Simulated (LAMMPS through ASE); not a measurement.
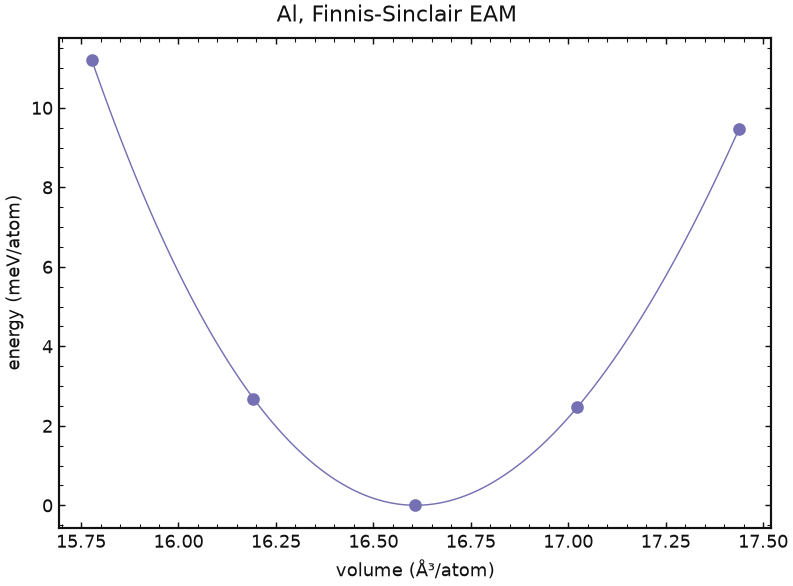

Calculation (LAMMPS through ASE ASE 3.29.0, LAMMPS 22 Jul 2025 update 4): interatomic potential or force field; energies at scaled volumes of the given cell, shape and fractions fixed unless a setting frees them, counted from the fit's minimum, third-order Birch-Murnaghan fit.

```tsv
setting	value
method	Finnis-Sinclair EAM
potentials	NiAlH_jea.eam.fs
```

Cell as given: a = 2.864 Å, b = 2.864 Å, c = 2.864 Å, α = 60.00°, β = 60.00°, γ = 60.00°; 1 atom.

Caption: Energy against volume for Al, space group Fm-3m (No. 225).

A third-order Birch–Murnaghan fit gives V0 = 16.61 Å³/atom, B0 = 79.3 GPa and B′ = 4.0. The energy is 11.20 meV/atom at volume 15.78 Å³/atom and 9.47 meV/atom at 17.44 Å³/atom; the lowest computed point is at volume 16.61 Å³/atom (0.00 meV/atom).

Cost: the LAMMPS through ASE run behind this needed 0.72 s of wall time on one thread of Arm Neoverse V2. The host was shared, so the time is rough.
